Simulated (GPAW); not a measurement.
## Energy-loss spectra of CsBr at finite momentum

What would EELS show for CsBr at finite q? The cell comes from an older database entry, whose edges can differ from later determinations, mostly by under a per cent.

Method: DFT, PBE, plane-wave PAW (GPAW data sets), scalar-relativistic, RPA, finite momentum transfer, in GPAW 26.7.0.

The database entry behind the starting cell differs from later determinations by our own check (0.1 to 0.3 % short, probably kX units), so it need not match the best structure at ambient conditions.

### Step 1. The starting structure

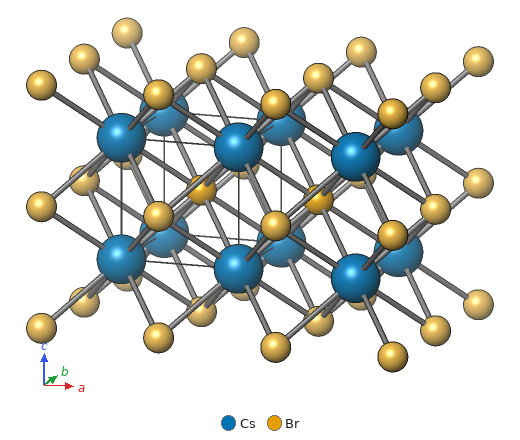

The cell as given, slightly off an axis (caesium blue, bromine orange). 2×1×1 cells are drawn. Some periodic images of atoms are drawn too.

### Step 2. Ground state

First the ground state: is it a metal or has it a gap?

This step: DFT, PBE, plane-wave PAW (GPAW data sets), scalar-relativistic, ground state (GPAW 26.7.0).

The input, gs.py:

```python
from ase import Atoms
from ase.dft.bandgap import bandgap
from gpaw import GPAW, PW, FermiDirac

atoms = Atoms(['Cs', 'Br'],
              cell=[[4.286000000000, 0.000000000000, 0.000000000000],
                    [0.000000000000, 4.286000000000, 0.000000000000],
                    [0.000000000000, 0.000000000000, 4.286000000000]],
              scaled_positions=[[0.000000000000, 0.000000000000, 0.000000000000],
                                [0.500000000000, 0.500000000000, 0.500000000000]],
              pbc=[True, True, True])
atoms.calc = GPAW(mode=PW(500), xc='PBE', kpts={'size': (5, 5, 5), 'gamma': True},
                  occupations=FermiDirac(0.05), maxiter=150, txt='gs.txt')
print('energy (eV)', atoms.get_potential_energy())
print('Fermi level (eV)', atoms.calc.get_fermi_level())
print('valence electrons', atoms.calc.get_number_of_electrons())
print('gap (eV)', bandgap(atoms.calc, output=None)[0])
print('direct gap (eV)', bandgap(atoms.calc, direct=True, output=None)[0])
atoms.calc.write('gs.gpw')
```

On the command line:

```
$ OMP_NUM_THREADS=1 python gs.py
```

Numbers of over 12 decimals in the logs are rounded to 6 here.

The log of the run:

```text
__  _  _
 | _ |_)|_||  |
 |__||  | ||/\| - 26.7.0

Versions:
  Python: 3.12.14
  ASE:    3.29.0
  Numpy:  2.5.5
  Scipy:  1.18.1
  Libxc:  7.0.0

Input parameters:
  mode=PW(ecut=500.0),
  kpts=MonkhorstPack(size=(5, 5, 5), gamma=True),
  maxiter=150,
  occupations=Occupations(name='fermi-dirac', width=0.05, fixmagmom=False),
  xc=XC(name='PBE')

Diagonalizing LCAO Hamiltonian
Converting LCAO to pw mode
[...]
|          1 |       -10.086 |     2.000 |
|          2 |        -4.105 |     2.000 |
[...]
|          7 |         2.268 |     2.000 |
|          8 |         6.798 |     0.000 |

Gap: 4.530 eV
Transition (v -> c):
  (s=0, k=0, n=7, [0.00, 0.00, 0.00]) -> (s=0, k=0, n=8, [0.00, 0.00, 0.00])
No difference between direct/indirect transitions

--- standard output ---
energy (eV) -5.963834
Fermi level (eV) 4.165117
valence electrons 16.0
gap (eV) 4.529795
direct gap (eV) 4.529795
[key lines of the parts left out:]
Converged in 9 steps
Free energy:      -5.963834
dipole moment: (-24.105569, -24.105569, -24.105569)  # |e|*Ang
```

Run time: 4.5 s. Hardware: 1 thread of Arm Neoverse V1, shared host; peak memory 0.14 GiB.

Read-outs, printed or worked out from the files:

- energy: -5.964 eV
- Fermi energy: 4.165 eV
- gap on the k-mesh: 4.530 eV
- direct gap on the mesh: 4.530 eV
- electrons: 16

There is a gap, 4.53 eV on this mesh (points off the mesh can give less).

### Step 3. Bands for the response

At the fixed density, many empty bands are solved on the mesh of the response, since the spectrum sums over them.

This step: DFT, PBE, plane-wave PAW (GPAW data sets), scalar-relativistic, bands at fixed density (GPAW 26.7.0).

The input, nscf.py:

```python
from ase.dft.bandgap import bandgap
from gpaw import GPAW, FermiDirac

calc = GPAW('gs.gpw').fixed_density(kpts={'size': (8, 8, 8), 'gamma': True}, nbands=52, convergence={'bands': 46},
                                    occupations=FermiDirac(0.001), txt='nscf.txt')
print('gap (eV)', bandgap(calc, output=None)[0])
print('direct gap (eV)', bandgap(calc, direct=True, output=None)[0])
print('top band over the Fermi level (eV)', min(calc.get_eigenvalues(kpt=k)[45] for k in range(len(calc.get_ibz_k_points()))) - calc.get_fermi_level())
calc.write('full.gpw', mode='all')
```

On the command line:

```
$ OMP_NUM_THREADS=1 python nscf.py
```

The log of the run:

```text
Diagonalizing LCAO Hamiltonian
Converting LCAO to pw mode
convergence criteria:
- Maximum integral of absolute [eigenst]ate change: 4e-08 eV^2 / valence electron
maximum number of iterations: 150

SCF iterations
|iter     |      energy | eigst |  dens |
|iter:   1||             | +3.85 |       |
|iter:   2||             | +2.57 |       |
|iter:   3||             | +1.54 |       |
[...]
|iter:  13||             | -6.68 |       |
|iter:  14||             | -7.21 |       |
|iter:  15||             | -7.73c|       |
SCF steps: 15
  __  _  _
 | _ |_)|_||  |
 |__||  | ||/\| - 26.7.0

Versions:
  Python: 3.12.14
  ASE:    3.29.0
  Numpy:  2.5.5
  Scipy:  1.18.1
  Libxc:  7.0.0

Input parameters:
  mode=PW(ecut=500.0),
  convergence={'bands': 46},
  gpts=array([24, 24, 24]),
  kpts=MonkhorstPack(size=(8, 8, 8), gamma=True),
  maxiter=150,
  nbands=52,
  occupations=Occupations(name='fermi-dirac', width=0.001, fixmagmom=False),
  parallel={},
  xc=XC(name='PBE')

--- standard output ---
gap (eV) 4.529795
direct gap (eV) 4.529795
top band over the Fermi level (eV) 29.518754
```

Run time: 85 s. Hardware: 1 thread; peak memory 0.22 GiB.

### Step 4. Loss at finite momentum

The inverse dielectric function at finite momentum is what electrons and inelastic X-rays measure.

This step: DFT, PBE, plane-wave PAW (GPAW data sets), scalar-relativistic, RPA, finite momentum transfer (GPAW 26.7.0).

The input, eels.py:

```python
import numpy as np
from gpaw.response.df import DielectricFunction

df = DielectricFunction('full.gpw', frequencies={'type': 'nonlinear', 'domega0': 0.03, 'omega2': 8},
                        ecut=60,
                        eta=0.15,
                        nbands=46,
                        txt='df.txt')
for i, q_c in enumerate([[0.1250000000, 0.0000000000, 0.0000000000], [0.2500000000, 0.0000000000, 0.0000000000], [0.5000000000, 0.0000000000, 0.0000000000]]):
    df.get_eels_spectrum(xc='RPA', q_c=np.array(q_c), filename=f'eels_{i}.csv')
```

On the command line:

```
$ OMP_NUM_THREADS=1 python eels.py
```

The log of the run:

```text
Using integrator: PointIntegrator
NonLinearFrequencyDescriptor(from 0.000 to 54.352 eV, 476 points)
Nonperiodic BCs:  [False False False]
Using integrator: PointIntegrator
NonLinearFrequencyDescriptor(from 0.000 to 54.352 eV, 476 points)
Nonperiodic BCs:  [False False False]

Calculating chi0 body with:
    Ground state adapter containing:
    Number of spins: 1
    Number of kpoints: 512
    Number of irreducible kpoints: 35
    Number of completely occupied states: 8
    Number of partially occupied states: 8

    Linear response parametrization:
    q_c: [0.125, 0.0, 0.0]
    Number of frequency points: 476
    Planewave cutoff: 60.0
    Number of bands: 46
    Number of planewaves: 81
    Broadening (eta): 0.15

Integrating chi0 body.

Symmetries of q_c:
    Direct symmetries (Uq -> q): 8
    Indirect symmetries (TUq -> q): 0
In total 8 allowed symmetries.

120 groups of equivalent kpoints. 76.5625% reduction.

Integral kind: spectral function
```

The job ended after 36 s (1 thread; peak memory 0.4 GiB).

Numbers from this step:

```
centre of weight of the strongest loss peak in the window : 22.05 eV
```

The loss function −Im 1/ε(q,E) has structure finer than the step of the table below, so its rows give means over 1 eV, whole bins alone (the curve runs from 0 to 29.5 eV). Peaks (eV: height): q = 0.18 Å⁻¹ 9.8: 0.678, 17.4: 1.38, 21.1: 1.50, 23.2: 1.29, 25.6: 0.875; q = 0.37 Å⁻¹ 10.0: 0.704, 17.3: 1.29, 21.1: 1.37, 23.0: 1.25, 25.8: 0.893; q = 0.73 Å⁻¹ 10.0: 0.605, 17.1: 0.953, 21.0: 1.07, 23.4: 1.14, 25.9: 0.940.

The momentum lies along (1.00, 0.00, 0.00); shown as far as the bands summed reach, 29 eV. The loss function −Im 1/ε(q,E) by energy loss; means over each step:

| energy loss (eV) | q = 0.18 Å⁻¹ | q = 0.37 Å⁻¹ | q = 0.73 Å⁻¹ |
| --- | --- | --- | --- |
| 1 | 9.6e-4 | 8.8e-4 | 7.1e-4 |
| 2 | 0.00206 | 0.00189 | 0.00149 |
| 3 | 0.00358 | 0.00322 | 0.00248 |
| 4 | 0.00661 | 0.00547 | 0.00395 |
| 5 | 0.0288 | 0.0170 | 0.00786 |
| 6 | 0.0761 | 0.0639 | 0.0292 |
| 7 | 0.196 | 0.166 | 0.0948 |
| 8 | 0.227 | 0.208 | 0.170 |
| 9 | 0.363 | 0.340 | 0.260 |
| 10 | 0.619 | 0.616 | 0.518 |
| 11 | 0.295 | 0.305 | 0.301 |
| 12 | 0.223 | 0.208 | 0.199 |
| 13 | 0.341 | 0.330 | 0.310 |
| 14 | 0.511 | 0.485 | 0.419 |
| 15 | 0.510 | 0.486 | 0.441 |
| 16 | 0.463 | 0.473 | 0.492 |
| 17 | 0.881 | 0.909 | 0.809 |
| 18 | 1.07 | 0.932 | 0.704 |
| 19 | 0.800 | 0.774 | 0.718 |
| 20 | 0.931 | 0.933 | 0.816 |
| 21 | 1.38 | 1.29 | 1.01 |
| 22 | 1.14 | 1.10 | 0.927 |
| 23 | 1.20 | 1.18 | 1.07 |
| 24 | 0.918 | 0.938 | 0.898 |
| 25 | 0.746 | 0.749 | 0.760 |
| 26 | 0.809 | 0.843 | 0.894 |
| 27 | 0.688 | 0.728 | 0.825 |
| 28 | 0.679 | 0.697 | 0.780 |

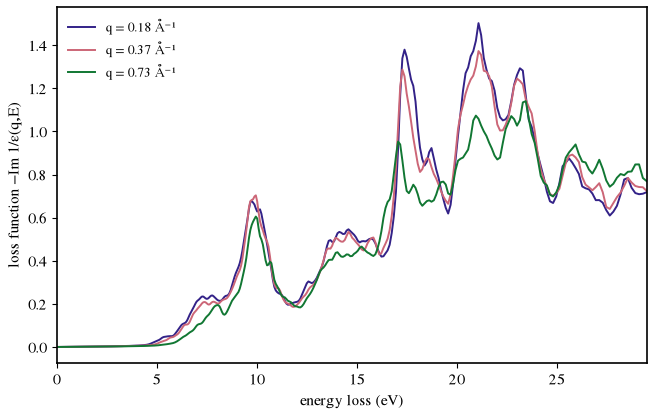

Loss function −Im 1/ε(q,E), plotted against energy loss.

### Step 5. Outcome

```
centre of weight of the strongest loss peak in the window (loss at finite momentum, q = 0.18 per Å) : 22.0 eV
```

What this shows: At q = 0.18 Å⁻¹ the loss function has distinct maxima near 17.4 eV, 21.1 eV, 23.2 eV and 25.6 eV. Heights and fine structure depend on the k-mesh and the broadening typed. Spin-orbit coupling is left out although heavy atoms are present. The window ends at 29 eV, and stronger loss can lie above it. Excitons are missing, and the PBE gap sets the onset of loss too low as a rule.

[Machine, clock and banner lines and Python warnings are left out of the logs.]

[Logs are printed without paths, hosts, clocks, repeated set-up lines and the standing remarks that a program may print on its own settings, such as how far it seeks lower states.]

[Hosts, paths, dates, database ids (printed as entryN), source tags and the programs' standing remarks are cut or masked in the printed files.]
